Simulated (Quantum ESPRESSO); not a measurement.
# MnPd: turning two sublattices against each other, part 2 of 3

How does the energy of MnPd follow the angle between its sublattices, and is it a Heisenberg cosine?

Quantum ESPRESSO 7.5; LDA; plane waves with GBRV 1.5 LDA potentials, no spin-orbit coupling.

So far, largest spin moment in the atom's sphere (μB): step 2 (the collinear order that defines the sublattices) 3.71; step 3 (ferromagnetic, Kohn–Sham states 44, start moments [3.5, 3.5 …) 3.77.

### 4. Angle 0°, no penalty

The two sets tilt by half the angle to either side of z. A collinear state is stationary and needs no penalty.

The input, pw.in:

```
&CONTROL
  calculation = 'scf'
  prefix = 'pwscf'
  outdir = './tmp'
  pseudo_dir = './pseudo'
  disk_io = 'nowf'
/
&SYSTEM
  ibrav = 0
  celldm(1) = 8
  nat = 4
  ntyp = 2
  ecutwfc = 34
  ecutrho = 238
  nbnd = 82
  occupations = 'smearing'
  smearing = 'fd'
  degauss = 0.00734986
  noncolin = .true.
  starting_magnetization(1) = 0.2473
  angle1(1) = 0
  angle2(1) = 0
  starting_magnetization(2) = 0
/
&ELECTRONS
  conv_thr = 4d-08
  electron_maxstep = 150
  mixing_beta = 0.3
/
ATOMIC_SPECIES
Mn     54.9380 mn_lda_v1.5.uspp.F.UPF
Pd    106.4200 pd_lda_v1.4.uspp.F.UPF
CELL_PARAMETERS alat
   0.6795927575685    0.0000000000000    0.0000000000000
   0.0000000000000    1.3591855151371    0.0000000000000
   0.0000000000000    0.0000000000000    0.8468335195979
ATOMIC_POSITIONS crystal
Mn      0.0000000000    0.0000000000    0.0000000000
Mn      0.0000000000    0.5000000000    0.0000000000
Pd      0.5000000000    0.2500000000    0.5000000000
Pd      0.5000000000    0.7500000000    0.5000000000
K_POINTS automatic
6 3 6 0 0 0
```

Started as:

```
OMP_NUM_THREADS=1 mpirun -n 4 pw.x -nk 4 -in pw.in > pw.out
```

What it wrote:

```text
[banner, memory and clock lines left out]
Program PWSCF v.7.5 starts

     Found identity + (  0.0000 -0.5000  0.0000) symmetry
     This is a supercell, fractional translations are disabled
     Message from routine setup:
     using ibrav=0 with symmetry is DISCOURAGED, use correct ibrav instead

     bravais-lattice index     =            0
     lattice parameter (alat)  =       8.0000  a.u.
     unit-cell volume          =     400.4935 (a.u.)^3
     number of atoms/cell      =            4
     number of atomic types    =            2
     number of electrons       =        62.00
     number of Kohn-Sham states=           82
     kinetic-energy cutoff     =      34.0000  Ry
     charge density cutoff     =     238.0000  Ry
     scf convergence threshold =      4.0E-08
     mixing beta               =       0.3000
     number of iterations used =            8  plain     mixing
     Exchange-correlation=  SLA  PZ   NOGX NOGC
                           (   1   1   0   0   0   0   0)
     Noncollinear calculation without spin-orbit

     [... lines left out ...]
     PseudoPot. # 1 for Mn read from file:
     mn_lda_v1.5.uspp.F.UPF
     Pseudo is Ultrasoft + core correction, Zval = 15.0

     PseudoPot. # 2 for Pd read from file:
     pd_lda_v1.4.uspp.F.UPF
     Pseudo is Ultrasoft + core correction, Zval = 16.0

     atomic species   valence    mass     pseudopotential
     Mn               15.00    54.93800     Mn( 1.00)
     Pd               16.00   106.42000     Pd( 1.00)

      8 Sym. Ops., with inversion, found

   Cartesian axes

     site n.     atom                  positions (alat units)
         1        Mn     tau(   1) = (   0.0000000   0.0000000   0.0000000  )
         2        Mn     tau(   2) = (   0.0000000   0.6795928   0.0000000  )
         3        Pd     tau(   3) = (   0.3397964   0.3397964   0.4234168  )
         4        Pd     tau(   4) = (   0.3397964   1.0193891   0.4234168  )

     number of k points=    32  Fermi-Dirac smearing, width (Ry)=  0.0073

     Dense  grid:    24903 G-vectors     FFT dimensions: (  27,  54,  36)

     Smooth grid:    10713 G-vectors     FFT dimensions: (  24,  45,  25)

     Check: negative core charge=   -0.000021
     Generating pointlists ...
     new r_m :   0.2642 (alat units)  2.1136 (a.u.) for type    1
     new r_m :   0.2642 (alat units)  2.1136 (a.u.) for type    2

     Initial potential from superposition of free atoms

     starting charge      59.9999, renormalised to      62.0000

     negative rho (up, down):  1.456E-01 0.000E+00

     atom number    1 relative position :    0.0000   0.0000   0.0000
     charge :    13.758580  (integrated on a sphere of radius 0.264)
     magnetization :          0.000000    0.000000    3.365387
     magnetization/charge:    0.000000    0.000000    0.244603
     polar coord.: r, theta, phi [deg] :     3.365387    0.000000  360.000000

     atom number    2 relative position :    0.0000   0.6796   0.0000
     charge :    13.758580  (integrated on a sphere of radius 0.264)
     magnetization :          0.000000    0.000000    3.365387
     magnetization/charge:    0.000000    0.000000    0.244603
     polar coord.: r, theta, phi [deg] :     3.365387    0.000000  360.000000

     atom number    3 relative position :    0.3398   0.3398   0.4234
     charge :    14.986729  (integrated on a sphere of radius 0.264)
     magnetization :          0.000000    0.000000    0.063872
     magnetization/charge:    0.000000    0.000000    0.004262
     polar coord.: r, theta, phi [deg] :     0.063872    0.000000  360.000000

     atom number    4 relative position :    0.3398   1.0194   0.4234
     charge :    14.986729  (integrated on a sphere of radius 0.264)
     magnetization :          0.000000    0.000000    0.063872
     magnetization/charge:    0.000000    0.000000    0.004262
     polar coord.: r, theta, phi [deg] :     0.063872    0.000000  360.000000

     Starting wfcs are  100 randomized atomic wfcs

     Self-consistent Calculation

     iteration #  1     ecut=    34.00 Ry     beta= 0.30
     Davidson diagonalization with overlap
     ethr =  1.00E-02,  avg # of iterations =  2.1

     negative rho (up, down):  1.445E-01 0.000E+00

     total energy              =    -817.89683539 Ry
     estimated scf accuracy    <       8.28782715 Ry

     total magnetization       =    -0.00     0.00     5.06 Bohr mag/cell
     absolute magnetization    =     5.35 Bohr mag/cell

     [... further iterations left out ...]

     iteration # 13     ecut=    34.00 Ry     beta= 0.30
     Davidson diagonalization with overlap
     ethr =  3.15E-10,  avg # of iterations =  2.1

     negative rho (up, down):  1.485E-01 0.000E+00

     atom number    1 relative position :    0.0000   0.0000   0.0000
     charge :    13.565526  (integrated on a sphere of radius 0.264)
     magnetization :         -0.000000    0.000000    3.765669
     magnetization/charge:   -0.000000    0.000000    0.277591
     polar coord.: r, theta, phi [deg] :     3.765669    0.000000  360.000000

     atom number    2 relative position :    0.0000   0.6796   0.0000
     charge :    13.565571  (integrated on a sphere of radius 0.264)
     magnetization :          0.000000    0.000000    3.765668
     magnetization/charge:    0.000000    0.000000    0.277590
     polar coord.: r, theta, phi [deg] :     3.765668    0.000000  360.000000

     atom number    3 relative position :    0.3398   0.3398   0.4234
     charge :    14.375523  (integrated on a sphere of radius 0.264)
     magnetization :          0.000000   -0.000000    0.368434
     magnetization/charge:    0.000000   -0.000000    0.025629
     polar coord.: r, theta, phi [deg] :     0.368434    0.000000  360.000000

     atom number    4 relative position :    0.3398   1.0194   0.4234
     charge :    14.375523  (integrated on a sphere of radius 0.264)
     magnetization :         -0.000000   -0.000000    0.368434
     magnetization/charge:   -0.000000   -0.000000    0.025629
     polar coord.: r, theta, phi [deg] :     0.368434    0.000000  360.000000

     End of self-consistent calculation

     [... lines left out ...]
     the Fermi energy is    16.4573 ev

!    total energy              =    -819.94140175 Ry
     estimated scf accuracy    <       0.00000002 Ry
     smearing contrib. (-TS)   =      -0.00716494 Ry
     internal energy E=F+TS    =    -819.93423681 Ry

     The total energy is F=E-TS. E is the sum of the following terms:
     one-electron contribution =    -293.05752536 Ry
     hartree contribution      =     186.00851016 Ry
     xc contribution           =    -114.86045138 Ry
     ewald contribution        =    -598.02477024 Ry

     total magnetization       =    -0.00     0.00     8.56 Bohr mag/cell
     absolute magnetization    =     8.63 Bohr mag/cell

     convergence has been achieved in  13 iterations
```

Wall time 41 s (4 MPI ranks of Arm Neoverse V2, shared host); peak memory 0.48 GiB; 2.7 min of CPU time.

Spin moment in the atom's sphere by atom:

```
atom  x (μB)  y (μB)  z (μB)  size
 Mn1    0.00    0.00    3.77  3.77
 Mn2    0.00    0.00    3.77  3.77
 Pd3    0.00    0.00    0.37  0.37
 Pd4    0.00    0.00    0.37  0.37
```

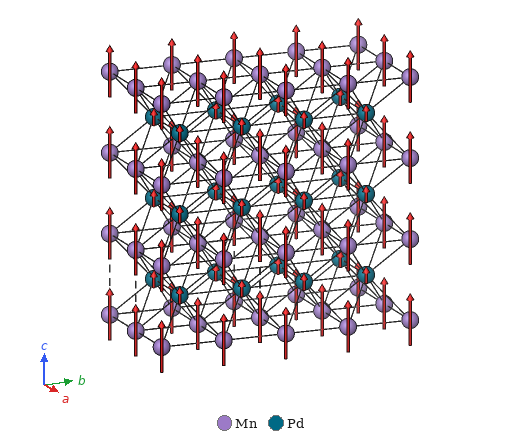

Spin moment in the atom's sphere as arrows, the longest 3.77 μB. Each arrow also spans its atom, so small moments look longer than they are. 2×2×3 cells are drawn. Some periodic images of atoms are drawn too.

Read from the output:

* smearing term TS: 0.09748 eV
* magnetization: 0, 0, 8.557 μB
* absolute magnetization: 8.634 μB
* final state: ferromagnetic

### 5. Angle 45°, lambda 2 Ry

A penalty pulls the polar angle of each moment to the typed one; its size and its azimuth are free.

pw.in: that of step 4 with these lines changed.

```diff
@@ -11,3 +11,3 @@
   nat = 4
-  ntyp = 2
+  ntyp = 3
   ecutwfc = 34
@@ -20,5 +20,12 @@
   starting_magnetization(1) = 0.2473
-  angle1(1) = 0
+  angle1(1) = 22.501
   angle2(1) = 0
-  starting_magnetization(2) = 0
+  starting_magnetization(2) = 0.2473
+  angle1(2) = 22.501
+  angle2(2) = 180
+  starting_magnetization(3) = 0.0213
+  angle1(3) = 0
+  angle2(3) = 0
+  constrained_magnetization = 'atomic direction'
+  lambda = 2
 /
@@ -30,3 +37,4 @@
 ATOMIC_SPECIES
-Mn     54.9380 mn_lda_v1.5.uspp.F.UPF
+Mn1    54.9380 mn_lda_v1.5.uspp.F.UPF
+Mn2    54.9380 mn_lda_v1.5.uspp.F.UPF
 Pd    106.4200 pd_lda_v1.4.uspp.F.UPF
@@ -37,4 +45,4 @@
 ATOMIC_POSITIONS crystal
-Mn      0.0000000000    0.0000000000    0.0000000000
-Mn      0.0000000000    0.5000000000    0.0000000000
+Mn1     0.0000000000    0.0000000000    0.0000000000
+Mn2     0.0000000000    0.5000000000    0.0000000000
 Pd      0.5000000000    0.2500000000    0.5000000000
```

What it wrote:

```text
     [... lines left out ...]
Program PWSCF v.7.5 starts
     [... lines left out ...]
     number of atoms/cell      =            4
     [... lines left out ...]
     number of electrons       =        62.00
     number of Kohn-Sham states=           82
     kinetic-energy cutoff     =      34.0000  Ry
     charge density cutoff     =     238.0000  Ry
     scf convergence threshold =      4.0E-08
     [... lines left out ...]
     Noncollinear calculation without spin-orbit
     [... lines left out ...]
      4 Sym. Ops., with inversion, found
     [... lines left out ...]
     number of k points=    40  Fermi-Dirac smearing, width (Ry)=  0.0073
     [... lines left out ...]
     iteration # 13     ecut=    34.00 Ry     beta= 0.30
     [... lines left out ...]
     constraint energy (Ry) =      0.00010789
     atom number    1 relative position :    0.0000   0.0000   0.0000
     [... lines left out ...]
     magnetization :          1.483803    0.000000    3.450949
     [... lines left out ...]
     atom number    2 relative position :    0.0000   0.6796   0.0000
     [... lines left out ...]
     magnetization :         -1.483807    0.000000    3.450954
     [... lines left out ...]
     atom number    3 relative position :    0.3398   0.3398   0.4234
     [... lines left out ...]
     magnetization :         -0.000000   -0.000000    0.332888
     [... lines left out ...]
     atom number    4 relative position :    0.3398   1.0194   0.4234
     [... lines left out ...]
     magnetization :         -0.000000    0.000000    0.332888
     [... lines left out ...]
     the Fermi energy is    16.4602 ev
!    total energy              =    -819.94490782 Ry
     estimated scf accuracy    <          9.8E-09 Ry
     smearing contrib. (-TS)   =      -0.00685465 Ry
     [... lines left out ...]
     total magnetization       =    -0.00     0.00     7.83 Bohr mag/cell
     absolute magnetization    =     8.56 Bohr mag/cell
     [... lines left out ...]
     convergence has been achieved in  13 iterations
```

Run time: 54 s. Hardware: 4 MPI ranks; peak memory 0.52 GiB.

Spin moment in the atom's sphere by atom:

```
atom  x (μB)  y (μB)  z (μB)  size
 Mn1    1.48    0.00    3.45  3.76
 Mn2   -1.48    0.00    3.45  3.76
 Pd3    0.00    0.00    0.33  0.33
 Pd4    0.00    0.00    0.33  0.33
```

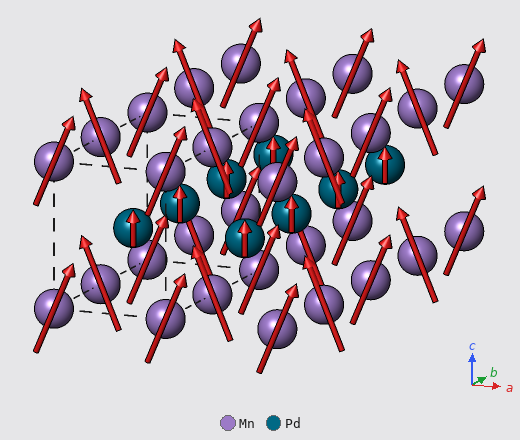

Spin moment in the atom's sphere as arrows, the longest 3.76 μB. Each arrow also spans its atom, so small moments look longer than they are. 2×2×1 cells are drawn. Some periodic images of atoms are drawn too.

This step gave:

- smearing term TS: 0.09326 eV
- magnetization: 0, 0, 7.834 μB
- absolute magnetization: 8.563 μB
- penalty energy: 1.468 meV
- final state: non-collinear

### 6. Angle 90°, lambda 2 Ry

pw.in: that of step 5 with these lines changed.

```diff
@@ -20,8 +20,8 @@
   starting_magnetization(1) = 0.2473
-  angle1(1) = 22.501
+  angle1(1) = 45
   angle2(1) = 0
   starting_magnetization(2) = 0.2473
-  angle1(2) = 22.501
+  angle1(2) = 45
   angle2(2) = 180
-  starting_magnetization(3) = 0.0213
+  starting_magnetization(3) = 0.0163
   angle1(3) = 0
```

What it wrote:

```text
     [... lines left out ...]
Program PWSCF v.7.5 starts
     [... lines left out ...]
     number of atoms/cell      =            4
     [... lines left out ...]
     number of electrons       =        62.00
     number of Kohn-Sham states=           82
     kinetic-energy cutoff     =      34.0000  Ry
     charge density cutoff     =     238.0000  Ry
     scf convergence threshold =      4.0E-08
     [... lines left out ...]
     Noncollinear calculation without spin-orbit
     [... lines left out ...]
      4 Sym. Ops., with inversion, found
     [... lines left out ...]
     number of k points=    40  Fermi-Dirac smearing, width (Ry)=  0.0073
     [... lines left out ...]
     iteration # 14     ecut=    34.00 Ry     beta= 0.30
     [... lines left out ...]
     constraint energy (Ry) =      0.00005470
     atom number    1 relative position :    0.0000   0.0000   0.0000
     [... lines left out ...]
     magnetization :          2.653544    0.000000    2.625963
     [... lines left out ...]
     atom number    2 relative position :    0.0000   0.6796   0.0000
     [... lines left out ...]
     magnetization :         -2.653507    0.000000    2.626009
     [... lines left out ...]
     atom number    3 relative position :    0.3398   0.3398   0.4234
     [... lines left out ...]
     magnetization :          0.000001   -0.000000    0.246116
     [... lines left out ...]
     atom number    4 relative position :    0.3398   1.0194   0.4234
     [... lines left out ...]
     magnetization :          0.000001    0.000000    0.246116
     [... lines left out ...]
     the Fermi energy is    16.4633 ev
!    total energy              =    -819.95260333 Ry
     estimated scf accuracy    <       0.00000001 Ry
     smearing contrib. (-TS)   =      -0.00576409 Ry
     [... lines left out ...]
     total magnetization       =     0.00     0.00     5.95 Bohr mag/cell
     absolute magnetization    =     8.37 Bohr mag/cell
     [... lines left out ...]
     convergence has been achieved in  14 iterations
```

Elapsed: 55 s, on 4 MPI ranks; peak memory 0.52 GiB; 3.7 min of CPU time.

Read from the output:

| Item | Value |
| --- | --- |
| smearing term TS | 0.07842 eV |
| magnetization | 0, 0, 5.946 μB |
| absolute magnetization | 8.367 μB |
| penalty energy | 0.7442 meV |
| final state | non-collinear |
| largest moment | 3.733 μB |

### 7. Angle 180°, no penalty

pw.in: that of step 6 with these lines changed.

```diff
@@ -20,12 +20,8 @@
   starting_magnetization(1) = 0.2473
-  angle1(1) = 45
+  angle1(1) = 90
   angle2(1) = 0
   starting_magnetization(2) = 0.2473
-  angle1(2) = 45
+  angle1(2) = 90
   angle2(2) = 180
-  starting_magnetization(3) = 0.0163
-  angle1(3) = 0
-  angle2(3) = 0
-  constrained_magnetization = 'atomic direction'
-  lambda = 2
+  starting_magnetization(3) = 0
 /
```

What it wrote:

```text
     [... lines left out ...]
Program PWSCF v.7.5 starts
     [... lines left out ...]
     number of atoms/cell      =            4
     [... lines left out ...]
     number of electrons       =        62.00
     number of Kohn-Sham states=           82
     kinetic-energy cutoff     =      34.0000  Ry
     charge density cutoff     =     238.0000  Ry
     scf convergence threshold =      4.0E-08
     [... lines left out ...]
     Noncollinear calculation without spin-orbit
     [... lines left out ...]
      8 Sym. Ops., with inversion, found
     [... lines left out ...]
     number of k points=    32  Fermi-Dirac smearing, width (Ry)=  0.0073
     [... lines left out ...]
     iteration # 13     ecut=    34.00 Ry     beta= 0.30
     [... lines left out ...]
     atom number    1 relative position :    0.0000   0.0000   0.0000
     [... lines left out ...]
     magnetization :          3.711768   -0.000000   -0.000000
     [... lines left out ...]
     atom number    2 relative position :    0.0000   0.6796   0.0000
     [... lines left out ...]
     magnetization :         -3.711765   -0.000000   -0.000000
     [... lines left out ...]
     atom number    3 relative position :    0.3398   0.3398   0.4234
     [... lines left out ...]
     magnetization :         -0.000001    0.000000   -0.000000
     [... lines left out ...]
     atom number    4 relative position :    0.3398   1.0194   0.4234
     [... lines left out ...]
     magnetization :         -0.000001   -0.000000    0.000000
     [... lines left out ...]
     the Fermi energy is    16.4551 ev
!    total energy              =    -819.96230251 Ry
     estimated scf accuracy    <          3.0E-09 Ry
     smearing contrib. (-TS)   =      -0.00470311 Ry
     [... lines left out ...]
     total magnetization       =     0.00    -0.00     0.00 Bohr mag/cell
     absolute magnetization    =     7.93 Bohr mag/cell
     convergence has been achieved in  13 iterations
```

It took 43 s on 4 MPI ranks; peak memory 0.49 GiB.

Read from the output:

- smearing term TS: 0.06399 eV
- magnetization: 0, 0, 0 μB
- absolute magnetization: 7.929 μB
- final state: antiferromagnetic
- largest moment: 3.712 μB

(Continued in part 3 of 3.)

[Logs and program files are shortened in this print: banners, set-up blocks, solver, clock and traceback lines can be left out without a mark of their own.]

[Logs are printed without paths, hosts, clocks, repeated set-up lines and the standing remarks that a program may print on its own settings, such as how far it seeks lower states.]

[Hosts, paths, dates, database ids (printed as entryN), source tags and the programs' standing remarks are cut or masked in the printed files.]

[Where a cell is said to come from a database of computed structures, the database is the Materials Project.]
